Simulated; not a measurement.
# Geometry relaxation of VPt2 (part 1 of 2)

System: VPt2 (Immm, 3 atoms in the cell).
Method: DFT PBEsol, scalar-relativistic, plane waves, PAW, no spin polarisation.

The structure derives from an entry of the Crystallography Open Database. It belongs to a series of runs on one base structure; here: the database's cell, atoms relaxed. Figures and captions count atoms from 1; the log counts them from 0 in places.

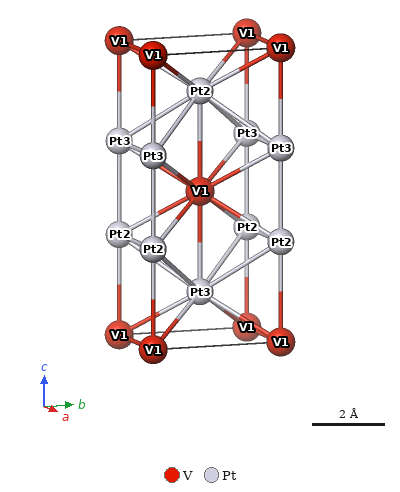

Figure 1. The input geometry (ball-and-stick view of the cell 2 times as large as that of the calculation, set on its symmetry axes, seen slightly off an axis; atoms are numbered from 1 in the order of the input). An atom can appear more than once, as a periodic image.

## Key numbers

```tsv
quantity	value
outcome	converged
space group (tolerance 0.01 Å)	Immm (71)
electrons treated	49
free energy	−27654.6466 eV
Fermi energy	21.696 eV
gap on the k-point mesh	none (metallic)
pressure	−4.07 GPa
final volume	43.17 Å³
largest force (length of the vector) at the end	0.001 eV/Å
final cell	a = 4.774 Å, b = 4.774 Å, c = 4.774 Å, α = 146.77°, β = 133.10°, γ = 58.69°
hardware	1 thread of Arm Neoverse V2, 24 GiB of memory available, shared host
wall time	3.1 min
peak memory	1 GiB
```

The program warns: the SCF threshold is looser than advised for the printed stress. The run has no spin polarisation, so a magnetic state may lie lower. Spin–orbit coupling is left out, which matters for Pt.

## The input
```yaml
crystal:
  lattice:
    - [-1.365, 1.9, 4.1615]
    - [1.365, -1.9, 4.1615]
    - [1.365, 1.9, -4.1615]
  atoms:
    - { symbol: V, position: [0.0, 0.0, 0.0] }
    - { symbol: Pt, position: [0.341, 0.341, 0.0] }
    - { symbol: Pt, position: [0.659, 0.659, 0.0] }
basis:
  ecutwfc: 420
kpoints:
  mp_grid: { grid: [18, 18, 18] }
hamiltonian:
  xc: pbesol
scf:
  occupations: { method: gaussian, width: 0.1 }
output:
  forces: true
  stress: true
  eigenvalues: true
  write_density: true
  write_potential: true
  elf: true
  volumetric_format: npy
relax:
  adjacent_minimum: "off"
  f_tol: 0.01
  max_steps: 40
```

Command:
```bash
dft run input.yaml --threads 1 --pin off --max-ram 2560MiB --backend cpu --events-out ev --progress --plain --runs-dir out
```

## Output
```
Warning: output.stress: scf.convergence.dr2_threshold = 1e-7 eV (the SCF's general default) is looser than the 3e-10 eV advised for a printed stress (1e-10 eV for each atom of the cell: 3). What an SCF threshold leaves in a stress goes as its square root, and in the free energy as the threshold itself, and one threshold admits the most on a small cell: of the crystals measured, under no hybrid functional and no lock of the moments, on runs that ended without the residual-converged pass, on stresses that held no estimate of that error, the worst erred by over 100 MPa in a component at 1e-7 eV an atom and by under 5 at 1e-10. Every solve of this run answers to scf.convergence.dr2_threshold, and the tensor of one is reported: a single SCF on the reported geometry and on this run's grids (its basis.xc_grid and basis.ecutrho_ratio typed), with scf.convergence.dr2_threshold at 3e-10 eV or tighter, prints it and tightens no other solve. Else set scf.convergence.dr2_threshold to 3e-10 eV or tighter. The threshold is an SCF's pass mark: one that does not reach it within its budget of iterations ends unconverged, or closes short of it on a stop that the run arms, and scf.convergence.dr2_threshold's page says what that costs each kind of run
Engine: dft, aarch64-unknown-linux-gnu
Pseudopotentials: kind: paw
Pseudopotential: V, paw, valence charge 13, recommended cutoff 420 eV (normal), V.paw
Pseudopotential: Pt, paw, valence charge 18, recommended cutoff 420 eV (normal), Pt.paw
Functional definition: PBEsol
  exchange = pbesol_x
  correlation = pbesol_c
Crystal: 3 atoms, lattice volume = 43.171 Å³
Basis set: ecut = 420 eV, 851 PW (Γ), exchange–correlation on 64×64×64 points (8 copies of the dense FFT grid, shifted against one another)
Bands: 30, of which v1, the nominal top of the filled ones, is band 25 counted from 1 (24 counted from 0)
Symmetry: 8 space group operations
Space group: Immm (ITA 71), of the structure as read, at distance tolerance 3.5e-5 Å
k-points: 865 of 5832
Non-local potential: V, projectors of the file, l = 0: 3, l = 1: 2, l = 2: 3, l = 3: 1
Non-local potential: Pt, projectors of the file, l = 0: 3, l = 1: 2, l = 2: 2, l = 3: 1
PAW form: soft (Blöchl's): semilocal exchange-correlation on the pseudo side does not see the compensation charge
PAW frozen core: V, regenerated for the run's functional, and the local potential with it (the file was generated under x = pbe(κ = 0.804, μ = 0.2195149727645171), c = pbe(β = 0.06672455060314922))
PAW frozen core: Pt, regenerated for the run's functional, and the local potential with it (the file was generated under x = pbe(κ = 0.804, μ = 0.2195149727645171), c = pbe(β = 0.06672455060314922))
PAW one-centre angular grid: V, 590 points (default); XC on 64 Gauss nodes
PAW one-centre angular grid: Pt, 590 points (default); XC on 64 Gauss nodes
Initial density: superposition of atomic densities (neutral atoms: chi_scale 0, normalization atom), corrected by the library's trained network
Initial wavefunctions: pseudopotential atomic-orbital guess
Functional: x = pbesol(κ = 0.804, μ = 0.12345679012345678), c = pbesol(β = 0.046)
SCF iter   1: F=—  HF=-27654.643663 eV  |F-HF|=—  |Δ(HF+E_count)|=         —  Δρ=8.61e-3  dr2=2.14e-2  ethr=1.77e-3  ⟨swp⟩=4.7  Hψ=86182  notcnv=0
preconditioner: auto → Kerker (q_TF=auto, 2.786 Å⁻¹)  [metal: Δε(μ)=0.000 eV  Ē_g=5.851 eV  σ=0.100 eV  W_gap=0.00  n_scr=10 (ndim 8)  ℏωp=28.3 eV  f_vac=0.000  D(μ)=2.07/eV (n_scr^D=18)]
SCF iter   2: F=—  HF=-27654.641707 eV  |F-HF|=—  |Δ(HF+E_count)|=   1.96e-3  Δρ=4.18e-3  dr2=5.27e-3  ethr=4.37e-5  ⟨swp⟩=2.1  Hψ=44108  notcnv=0  defer=24
SCF iter   3: F=—  HF=-27654.640666 eV  |F-HF|=—  |Δ(HF+E_count)|=   1.04e-3  Δρ=5.31e-4  dr2=9.07e-5  ethr=1.08e-5  ⟨swp⟩=2.0  Hψ=35218  notcnv=0  defer=24
SCF iter   4: F=—  HF=-27654.640661 eV  |F-HF|=—  |Δ(HF+E_count)|=   5.48e-6  Δρ=1.31e-4  dr2=6.41e-6  ethr=1.85e-7  ⟨swp⟩=2.2  Hψ=37893  notcnv=0  defer=24
iter 5 did not close the SCF: its close was put off for the readings that it lacked (scf_convergence_deferred on its scf_iter line)
SCF iter   5: F=-27654.640660 eV  HF=-27654.640660 eV  |F-HF|=2.90e-7  |Δ(HF+E_count)|=   7.80e-7  Δρ=2.92e-5  dr2=4.40e-7  ethr=1.31e-8  ⟨swp⟩=1.9  Hψ=33328  notcnv=0  defer=24
SCF iter   6: F=-27654.640660 eV  HF=-27654.640660 eV  |F-HF|=6.06e-8  |Δ(HF+E_count)|=   5.57e-8  Δρ=1.21e-5  dr2=7.56e-8  ethr=8.98e-10  ⟨swp⟩=7.5  Hψ=164640  notcnv=0
SCF 1 converged in 6 iterations: F = -27654.640660 eV  dr2 = 7.56e-8
  greatest PAW one-centre occupation: 1.000 electrons in one spin orbital (limit 2), on the Pt atom at site 2 (counted from 0), in its partial waves of l = 0
relax step   1: F+E_penalty+E_count = -27654.64065994 eV  Δ(F+E_penalty+E_count) = +0.000e0 eV  max|allowed force component| = 3.905e-1 eV/Å  Δτ_max = 0.0000 Å  (6 SCF iters, dr2 threshold 2.50e-6 eV, accepted)
Initial density: handed on by an earlier stage of this run
Initial wavefunctions: those handed on with the density
iter 1 solved again at ethr=8.57e-6 eV; its pass at ethr=3.10e-3 eV (dr2=4.20e-3 eV) is discarded
SCF iter   1: F=—  HF=-27654.643531 eV  |F-HF|=—  |Δ(HF+E_count)|=         —  Δρ=4.48e-3  dr2=4.38e-3  ethr=8.57e-6  ⟨swp⟩=2.0  Hψ=83279  notcnv=0  defer=633
preconditioner: auto → Kerker (q_TF=auto, 2.786 Å⁻¹)  [metal: Δε(μ)=0.001 eV  Ē_g=5.820 eV  σ=0.100 eV  W_gap=0.00  n_scr=10 (ndim 8)  ℏωp=28.3 eV  f_vac=0.000  D(μ)=2.11/eV (n_scr^D=18)]
SCF iter   2: F=—  HF=-27654.642886 eV  |F-HF|=—  |Δ(HF+E_count)|=   6.45e-4  Δρ=2.53e-3  dr2=1.47e-3  ethr=8.57e-6  ⟨swp⟩=1.0  Hψ=25311  notcnv=0  defer=633
SCF iter   3: F=—  HF=-27654.642575 eV  |F-HF|=—  |Δ(HF+E_count)|=   3.11e-4  Δρ=1.70e-4  dr2=1.14e-5  ethr=3.00e-6  ⟨swp⟩=2.0  Hψ=35588  notcnv=0  defer=633
iter 4 did not close the SCF: its close was put off for the readings that it lacked (scf_convergence_deferred on its scf_iter line)
SCF iter   4: F=-27654.642575 eV  HF=-27654.642576 eV  |F-HF|=6.50e-7  |Δ(HF+E_count)|=   7.02e-7  Δρ=4.03e-5  dr2=1.02e-6  ethr=2.33e-8  ⟨swp⟩=2.6  Hψ=45655  notcnv=0  defer=633
iter 5 did not close the SCF: its close was put off for the readings that it lacked (scf_convergence_deferred on its scf_iter line)
SCF iter   5: F=-27654.642575 eV  HF=-27654.642575 eV  |F-HF|=3.94e-8  |Δ(HF+E_count)|=   1.49e-7  Δρ=1.20e-5  dr2=6.20e-8  ethr=2.09e-9  ⟨swp⟩=2.2  Hψ=35332  notcnv=0  defer=633
SCF iter   6: F=-27654.642575 eV  HF=-27654.642575 eV  |F-HF|=3.28e-9  |Δ(HF+E_count)|=   1.73e-8  Δρ=2.91e-6  dr2=4.75e-9  ethr=1.27e-10  ⟨swp⟩=8.0  Hψ=152193  notcnv=0
SCF 2 converged in 6 iterations: F = -27654.642575 eV  dr2 = 4.75e-9
relax step   2: F+E_penalty+E_count = -27654.64257542 eV  Δ(F+E_penalty+E_count) = -1.915e-3 eV  max|allowed force component| = 3.066e-1 eV/Å  Δτ_max = 0.0282 Å  (6 SCF iters, dr2 threshold 9.53e-6 eV, accepted)
SCF iter   1: F=—  HF=-27654.646768 eV  |F-HF|=—  |Δ(HF+E_count)|=         —  Δρ=2.05e-3  dr2=9.39e-4  ethr=1.88e-5  ⟨swp⟩=2.1  Hψ=54685  notcnv=0  defer=639
preconditioner: auto → Kerker (q_TF=auto, 2.786 Å⁻¹)  [metal: Δε(μ)=0.001 eV  Ē_g=5.813 eV  σ=0.100 eV  W_gap=0.00  n_scr=10 (ndim 8)  ℏωp=28.3 eV  f_vac=0.000  D(μ)=2.10/eV (n_scr^D=18)]
SCF iter   2: F=—  HF=-27654.646634 eV  |F-HF|=—  |Δ(HF+E_count)|=   1.34e-4  Δρ=1.16e-3  dr2=3.05e-4  ethr=1.92e-6  ⟨swp⟩=1.0  Hψ=32873  notcnv=0  defer=636
iter 3 did not close the SCF: its close was put off for the readings that it lacked (scf_convergence_deferred on its scf_iter line)
SCF iter   3: F=-27654.646566 eV  HF=-27654.646568 eV  |F-HF|=1.33e-6  |Δ(HF+E_count)|=   6.58e-5  Δρ=8.27e-5  dr2=2.71e-6  ethr=6.22e-7  ⟨swp⟩=2.0  Hψ=35539  notcnv=0  defer=636
iter 4 did not close the SCF: its close was put off for the readings that it lacked (scf_convergence_deferred on its scf_iter line)
SCF iter   4: F=-27654.646568 eV  HF=-27654.646568 eV  |F-HF|=2.64e-7  |Δ(HF+E_count)|=   8.31e-8  Δρ=2.55e-5  dr2=4.07e-7  ethr=5.53e-9  ⟨swp⟩=2.6  Hψ=45400  notcnv=0  defer=636
iter 5 did not close the SCF: its close was put off for the readings that it lacked (scf_convergence_deferred on its scf_iter line)
SCF iter   5: F=-27654.646568 eV  HF=-27654.646568 eV  |F-HF|=1.37e-8  |Δ(HF+E_count)|=   5.91e-8  Δρ=6.01e-6  dr2=2.01e-8  ethr=8.31e-10  ⟨swp⟩=2.1  Hψ=35670  notcnv=0  defer=636
SCF iter   6: F=-27654.646568 eV  HF=-27654.646568 eV  |F-HF|=6.18e-10  |Δ(HF+E_count)|=   4.28e-9  Δρ=1.22e-6  dr2=1.01e-9  ethr=4.11e-11  ⟨swp⟩=7.6  Hψ=141098  notcnv=0
SCF 3 converged in 6 iterations: F = -27654.646568 eV  dr2 = 1.01e-9
relax step   3: F+E_penalty+E_count = -27654.64656775 eV  Δ(F+E_penalty+E_count) = -3.992e-3 eV  max|allowed force component| = 8.883e-4 eV/Å  Δτ_max = 0.0129 Å  (6 SCF iters, dr2 threshold 5.87e-6 eV, accepted)
iter 1 solved again at ethr=1.99e-12 eV; its pass at ethr=3.10e-3 eV (dr2=9.73e-10 eV) is discarded
SCF iter   1: F=—  HF=-27654.646566 eV  |F-HF|=—  |Δ(HF+E_count)|=         —  Δρ=1.22e-6  dr2=9.72e-10  ethr=1.99e-12  ⟨swp⟩=1.0  Hψ=72663  notcnv=0
preconditioner: auto → Kerker (q_TF=auto, 2.786 Å⁻¹)  [metal: Δε(μ)=0.000 eV  Ē_g=5.815 eV  σ=0.100 eV  W_gap=0.00  n_scr=10 (ndim 8)  ℏωp=28.3 eV  f_vac=0.000  D(μ)=2.10/eV (n_scr^D=18)]
iter 2 did not close the SCF: its close was put off for the readings that it lacked (scf_convergence_deferred on its scf_iter line)
SCF iter   2: F=-27654.646568 eV  HF=-27654.646568 eV  |F-HF|=3.57e-10  |Δ(HF+E_count)|=   1.33e-6  Δρ=8.49e-7  dr2=5.59e-10  ethr=1.98e-12  ⟨swp⟩=2.0  Hψ=38333  notcnv=0
iter 3 did not close the SCF: its close was put off for the readings that it lacked (scf_convergence_deferred on its scf_iter line)
SCF iter   3: F=-27654.646568 eV  HF=-27654.646568 eV  |F-HF|=0.00e0  |Δ(HF+E_count)|=  1.64e-10  Δρ=1.93e-7  dr2=1.57e-11  ethr=1.14e-12  ⟨swp⟩=2.0  Hψ=35791  notcnv=0
iter 4 did not close the SCF: its close was put off for the readings that it lacked (scf_convergence_deferred on its scf_iter line)
SCF iter   4: F=-27654.646568 eV  HF=-27654.646568 eV  |F-HF|=0.00e0  |Δ(HF+E_count)|=  3.64e-12  Δρ=7.89e-8  dr2=1.61e-12  ethr=1.00e-12  ⟨swp⟩=1.0  Hψ=25307  notcnv=0
iter 5 did not close the SCF: its close was put off for the readings that it lacked (scf_convergence_deferred on its scf_iter line)
SCF iter   5: F=-27654.646568 eV  HF=-27654.646568 eV  |F-HF|=3.64e-12  |Δ(HF+E_count)|=  3.64e-12  Δρ=3.21e-8  dr2=3.50e-13  ethr=1.00e-12  ⟨swp⟩=1.0  Hψ=25307  notcnv=0
SCF iter   6: F=-27654.646568 eV  HF=-27654.646568 eV  |F-HF|=3.64e-12  |Δ(HF+E_count)|=  1.09e-11  Δρ=9.90e-9  dr2=3.47e-14  ethr=1.00e-12  ⟨swp⟩=3.0  Hψ=82155  notcnv=0
SCF 4 converged in 6 iterations: F = -27654.646568 eV  dr2 = 3.47e-14
relax step   4: F+E_penalty+E_count = -27654.64656775 eV  Δ(F+E_penalty+E_count) = -3.165e-10 eV  max|allowed force component| = 8.856e-4 eV/Å  Δτ_max = 0.0000 Å  (6 SCF iters, accepted)
```

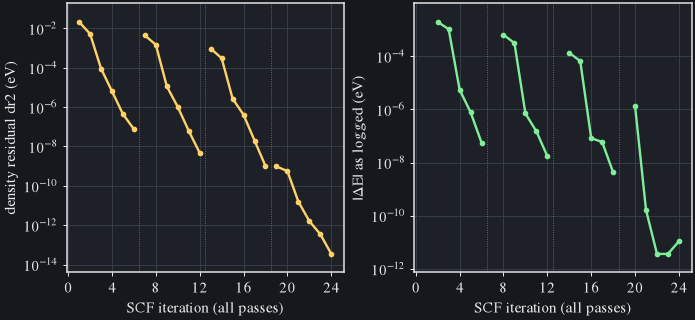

Figure 2. Convergence of the self-consistent field: density residual dr2 and size of the energy change against the SCF iteration. The dotted lines part the SCF passes of the relaxation: geometry steps, rejected trials and re-solves on a re-selected basis. The passes take 6, 6, 6 and 6 iterations.
